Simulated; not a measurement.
# Single-point calculation, with input and output: ZrS₂

- system: ZrS₂ (P-3m1, 12 atoms in the cell)
- method: DFT r2SCAN, scalar-relativistic, plane waves, PAW, no spin polarisation

The structure derives from a Materials Project entry. It belongs to a series of runs on one base structure; here: the host in the larger cell, on the changed cell's mesh. Figures and captions count atoms from 1; the log counts them from 0 in places.

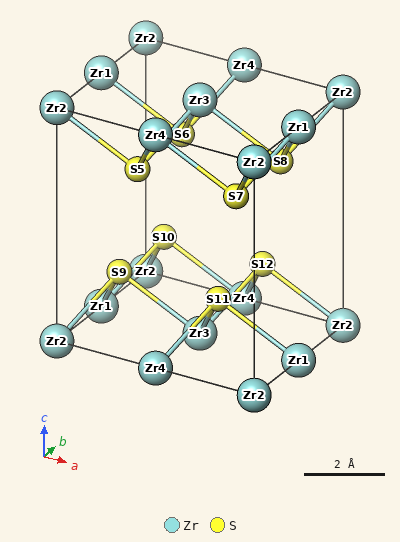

**Figure 1.** The structure as given in the input (ball-and-stick view of the cell of the calculation, seen slightly off an axis; atoms are numbered from 1 in the order of the input). Near neighbours in the crystal (not all of them lie inside the picture): Zr has 6 S at 2.57 Å; S has 3 Zr at 2.57 Å.

**Input file**
```yaml
crystal:
  lattice:
    - [7.389117924, 0.0, 0.0]
    - [-3.694558962, 6.3991638338, 0.0]
    - [0.0, 0.0, 6.0790997537]
  atoms:
    - { symbol: Zr, position: [0.0, 0.5, 0.0] }
    - { symbol: Zr, position: [0.0, 0.0, 0.0] }
    - { symbol: Zr, position: [0.5, 0.5, 0.0] }
    - { symbol: Zr, position: [0.5, 0.0, 0.0] }
    - { symbol: S, position: [0.3333333333, 0.1666666667, 0.7641624398] }
    - { symbol: S, position: [0.3333333333, 0.6666666667, 0.7641624398] }
    - { symbol: S, position: [0.8333333333, 0.1666666667, 0.7641624398] }
    - { symbol: S, position: [0.8333333333, 0.6666666667, 0.7641624398] }
    - { symbol: S, position: [0.1666666667, 0.3333333333, 0.2358375602] }
    - { symbol: S, position: [0.1666666667, 0.8333333333, 0.2358375602] }
    - { symbol: S, position: [0.6666666667, 0.3333333333, 0.2358375602] }
    - { symbol: S, position: [0.6666666667, 0.8333333333, 0.2358375602] }
basis:
  ecutwfc: 500
kpoints:
  mp_grid: { grid: [6, 6, 6] }
hamiltonian:
  xc: r2scan
scf:
  occupations: { method: gaussian, width: 0.1 }
output:
  forces: true
  stress: true
  eigenvalues: true
```

Hardware: 2 threads of AMD EPYC (Zen 5), 24 GiB of memory available, shared host.

Command:
```bash
dft run input.yaml --threads 2 --pin off --max-ram 5120MiB --backend cpu --events-out ev --progress --plain --runs-dir out
```

**Log**
```
Engine: dft, x86_64-unknown-linux-gnu
Pseudopotentials: kind: paw
Pseudopotential: Zr, paw, valence charge 12, recommended cutoff 500 eV (meta_gga), Zr.paw
Pseudopotential: S, paw, valence charge 6, recommended cutoff 500 eV (meta_gga), S.paw
Functional definition: r2SCAN
  parameter k0 = 0.174
  parameter k1 = 0.065
  parameter a1 = 4.9479
  exchange = r2scan_x(k0 = k0, k1 = k1, a1 = a1)
  correlation = r2scan_c
Crystal: 12 atoms, lattice volume = 287.445 Å³
Basis set: ecut = 500 eV, 7289 PW (Γ), exchange–correlation on 216×216×180 points (64 copies of the dense FFT grid, shifted against one another)
Bands: 60, of which v1, the nominal top of the filled ones, is band 48 counted from 1 (47 counted from 0)
Symmetry: 48 space group operations
Space group: P-3m1 (ITA 164), of the structure as read, at distance tolerance 6.6e-5 Å
k-points: 34 of 216
Non-local potential: Zr, projectors of the file, l = 0: 3, l = 1: 2, l = 2: 2, l = 3: 2
Non-local potential: S, projectors of the file, l = 0: 2, l = 1: 2, l = 2: 2
PAW form: soft (Blöchl's): semilocal exchange-correlation on the pseudo side does not see the compensation charge
PAW frozen core: Zr, regenerated for the run's functional (the file was generated under x = pbe(κ = 0.804, μ = 0.2195149727645171), c = pbe(β = 0.06672455060314922))
PAW frozen core: S, regenerated for the run's functional (the file was generated under x = pbe(κ = 0.804, μ = 0.2195149727645171), c = pbe(β = 0.06672455060314922))
PAW one-centre angular grid: Zr, 590 points (default); XC on 160 Gauss nodes
PAW one-centre angular grid: S, 302 points (default); XC on 160 Gauss nodes
Initial density: superposition of atomic densities (neutral atoms: chi_scale 0, normalization atom), corrected by the library's trained network
Initial wavefunctions: pseudopotential atomic-orbital guess
Functional: x = r2scan, c = r2scan; τ floored in thin density (d = 2e-4 eV/Å³)
SCF iter   1: F=—  HF=-24048.103690 eV  |F-HF|=—  |Δ(HF+E_count)|=         —  Δρ=7.26e-3  dr2=3.08e-1  dr2_τ=1.40e-1  ethr=1.77e-3  ⟨swp⟩=5.7  Hψ=7477  notcnv=0
preconditioner: auto → Resta (q_TF=auto, 2.273 Å⁻¹)  ε∞=6.0  [insulator: Δε(μ)=1.484 eV  Ē_g=7.836 eV  σ=0.100 eV  W_gap=1.00  n_scr=58 (ndim 8)  ℏωp=17.5 eV  f_vac=0.033  D(μ)=0.00/eV (n_scr^D=0)  ε∞_Penn≈6.0]
SCF iter   2: F=—  HF=-24048.187861 eV  |F-HF|=—  |Δ(HF+E_count)|=   8.42e-2  Δρ=3.51e-3  dr2=3.81e-2  dr2_τ=5.18e-3  ethr=3.21e-4  ⟨swp⟩=3.0  Hψ=4046  notcnv=0  defer=219
SCF iter   3: F=—  HF=-24048.185861 eV  |F-HF|=—  |Δ(HF+E_count)|=   2.00e-3  Δρ=1.14e-3  dr2=3.17e-3  dr2_τ=1.70e-4  ethr=3.97e-5  ⟨swp⟩=2.7  Hψ=3514  notcnv=0  defer=117
automatic band count: iteration 3 solves 57 bands in place of 60: the levels show a gap, and the empty bands left out lie too high to hold charge; the band table lists the bands solved (type scf.n_extra_bands for more)
SCF iter   4: F=—  HF=-24048.186195 eV  |F-HF|=—  |Δ(HF+E_count)|=   3.35e-4  Δρ=1.57e-4  dr2=1.38e-4  dr2_τ=1.03e-5  ethr=3.30e-6  ⟨swp⟩=2.1  Hψ=2659  notcnv=0  defer=117
SCF iter   5: F=—  HF=-24048.186233 eV  |F-HF|=—  |Δ(HF+E_count)|=   3.76e-5  Δρ=4.68e-5  dr2=7.22e-6  dr2_τ=2.29e-7  ethr=1.44e-7  ⟨swp⟩=2.1  Hψ=2855  notcnv=0  defer=117
SCF iter   6: F=—  HF=-24048.186420 eV  |F-HF|=—  |Δ(HF+E_count)|=   1.87e-4  Δρ=6.51e-6  dr2=1.84e-7  dr2_τ=1.08e-8  ethr=7.52e-9  ⟨swp⟩=2.1  Hψ=2777  notcnv=0  defer=117
SCF iter   7: F=-24048.186420 eV  HF=-24048.186420 eV  |F-HF|=6.70e-9  |Δ(HF+E_count)|=   1.24e-7  Δρ=1.60e-6  dr2=8.25e-9  dr2_τ=1.08e-9  ethr=1.04e-10  ⟨swp⟩=11.0  Hψ=8081  notcnv=0
SCF 1 converged in 7 iterations: F = -24048.186420 eV  dr2 = 8.25e-9
  greatest PAW one-centre occupation: 0.988 electrons in one spin orbital (limit 2), on the Zr atom at site 3 (counted from 0), in its partial waves of l = 1
SCF converged after 7 iterations
Free energy (F): -24048.186420 eV
Harris-Foulkes:  -24048.186420 eV  (|F-HF|=6.70e-9)
Internal energy: -24048.186420 eV  (E = F + TS)
E sigma→0 (E₀):  -24048.186420 eV
Fermi energy:    6.784214 eV
--- Per-component energies (eV) ---
  E_band       = -794.113670
  E_kinetic    = 2179.439705
  E_local      = -5601.815656  (includes V_loc(G=0)·N_el)
  E_nonlocal   = 533.902137
  E_hartree    = 1985.948942
  E_xc         = -1360.294131
  E_vxc        = -1603.700753  (∫ρ·V_xc dr)
  E_paw        = -16755.835173  (= ΣΔE_a)
  E_vpaw       = -358.758003  (= ΣTr[D̂ρ^β])
  E_aug_tail   = 0.000045  (compensation charges beyond the density's cutoff)
  E_vtau       = 84.918442  (kinetic-family band-sum trace: ∫τ·v_τ [+ j·A + Jᵃ·Aᵃ] dr)
  E_ewald      = -5027.995188
  E_core_change = -1.537101  (= ΣΔE_core)
  E_smearing   = -0.000000  (= −TS)
  E_closure    = -0.000000  (closes the sum)
  Σ components = -24048.186420   (vs F -24048.186420, Δ=0.00e0)
--- Forces (eV/Å), atoms counted from 1 ---
  atom   1  Zr     0.00000000    -0.00000000     0.00000000
  atom   2  Zr    -0.00000000     0.00000000    -0.00000000
  atom   3  Zr     0.00000000    -0.00000000     0.00000000
  atom   4  Zr     0.00000000    -0.00000000    -0.00000000
  atom   5  S      0.00000000     0.00000000    -0.01307061
  atom   6  S     -0.00000000     0.00000000    -0.01307061
  atom   7  S      0.00000000     0.00000000    -0.01307061
  atom   8  S      0.00000000     0.00000000    -0.01307061
  atom   9  S      0.00000000    -0.00000000     0.01307061
  atom  10  S      0.00000000    -0.00000000     0.01307061
  atom  11  S     -0.00000000    -0.00000000     0.01307061
  atom  12  S     -0.00000000    -0.00000000     0.01307061
  max |Σ_I F_I| component: 1.50e-17 eV/Å
--- Stress (GPa, compression-positive) ---
       -0.092137       0.000000      -0.000000
        0.000000      -0.092137       0.000000
       -0.000000       0.000000       0.130345
  P = ⅓ Tr σ = -0.0180 GPa (-0.180 kbar)
--- Band table (eV; the first three rows and the last of 34) ---
  k-point 0: bands = ["-44.5418", "-44.5235", "-44.5235", "-44.5235", "-21.9934", "-21.9934", "-21.9934", "-21.8867", "-21.8277", "-21.8277", "-21.8277", "-21.7932", "-21.7932", "-21.7932", "-21.7384", "-21.7384", "-6.9974", "-6.0362", "-6.0362", "-6.0362", "-5.5690", "-5.5690", "-5.5690", "-5.5590", "1.7781", "1.7781", "1.7781", "1.8601", "3.2134", "3.2134", "3.4672", "3.4672", "3.4672", "3.5528", "3.5528", "3.5528", "3.7484", "3.7484", "3.7484", "4.4434", "4.4434", "4.4434", "4.8884", "4.8884", "4.8884", "5.9954", "5.9954", "6.0312", "7.6309", "7.6309", "7.6309", "8.0130", "8.0130", "8.9314", "9.7150", "9.7150", "9.7150"]
  k-point 1: bands = ["-44.5418", "-44.5235", "-44.5235", "-44.5235", "-21.9934", "-21.9934", "-21.9934", "-21.8869", "-21.8277", "-21.8277", "-21.8277", "-21.7932", "-21.7932", "-21.7932", "-21.7384", "-21.7384", "-6.9597", "-6.0527", "-6.0527", "-6.0527", "-5.6209", "-5.5481", "-5.5481", "-5.5481", "1.7554", "1.7554", "1.7554", "2.0298", "3.2197", "3.2197", "3.2703", "3.2703", "3.2703", "3.5245", "3.5245", "3.5245", "3.8204", "3.8204", "3.8204", "4.6766", "4.6766", "4.6766", "4.9353", "4.9353", "4.9353", "5.6761", "5.9726", "5.9726", "7.6006", "7.6006", "7.6006", "8.0071", "8.0071", "9.0561", "9.7126", "9.7126", "9.7126"]
  k-point 2: bands = ["-44.5418", "-44.5235", "-44.5235", "-44.5235", "-21.9934", "-21.9934", "-21.9934", "-21.8870", "-21.8278", "-21.8278", "-21.8278", "-21.7932", "-21.7932", "-21.7932", "-21.7384", "-21.7384", "-6.8732", "-6.0822", "-6.0822", "-6.0822", "-5.7544", "-5.5097", "-5.5097", "-5.5097", "1.7055", "1.7055", "1.7055", "2.4528", "3.0628", "3.0628", "3.0628", "3.2326", "3.2326", "3.4726", "3.4726", "3.4726", "3.8600", "3.8600", "3.8600", "4.9601", "5.0251", "5.0251", "5.0251", "5.0843", "5.0843", "5.0843", "5.9274", "5.9274", "7.5210", "7.5210", "7.5210", "7.9951", "7.9951", "9.2223", "9.7071", "9.7071", "9.7071"]
  k-point 33: bands = ["-44.5304", "-44.5304", "-44.5304", "-44.5212", "-21.9130", "-21.9130", "-21.8866", "-21.8866", "-21.8866", "-21.8513", "-21.8513", "-21.8513", "-21.8215", "-21.7849", "-21.7849", "-21.7849", "-6.1392", "-6.1392", "-6.1392", "-5.8906", "-5.8906", "-5.8906", "-5.7361", "-5.7361", "2.4683", "2.4683", "2.4683", "2.6554", "2.6554", "2.8934", "2.8934", "2.8934", "3.0101", "3.5455", "3.5455", "3.5455", "4.2206", "4.2206", "4.2206", "4.2318", "4.3127", "4.3127", "4.4549", "4.4549", "4.4549", "5.4670", "5.4670", "5.4670", "8.5584", "8.5584", "8.5584", "8.6201", "8.6201", "8.6201", "8.7520", "9.4243", "9.4243"]
```

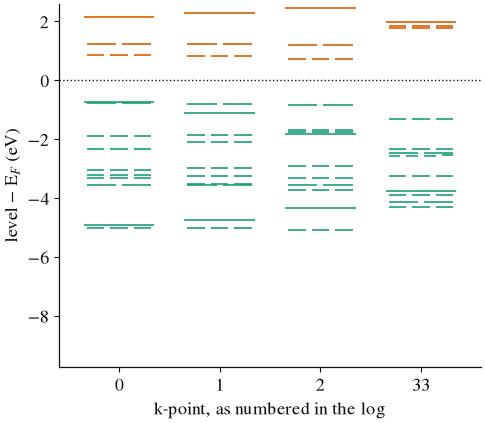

**Figure 2.** Kohn–Sham levels near the Fermi level (dotted) at the few k-points that the log prints; levels within 0.02 eV of each other stand side by side. Among these points the highest filled and lowest empty levels are 1.49 eV apart; the gap on the full mesh, 1.37 eV, has an edge at a point that isn't printed.

**Summary**

| quantity | value |
| --- | --- |
| outcome | converged |
| space group (tolerance 0.01 Å) | P-3m1 (164) |
| electrons treated | 96 |
| free energy | −24048.1864 eV |
| Fermi energy | 6.784 eV |
| gap on the k-point mesh | 1.37 eV |
| pressure | −0.02 GPa |
| largest force (length of the vector) | 0.013 eV/Å |
| wall time | 12 s (CPU time 22 s) |
| peak memory | 1.4 GiB |
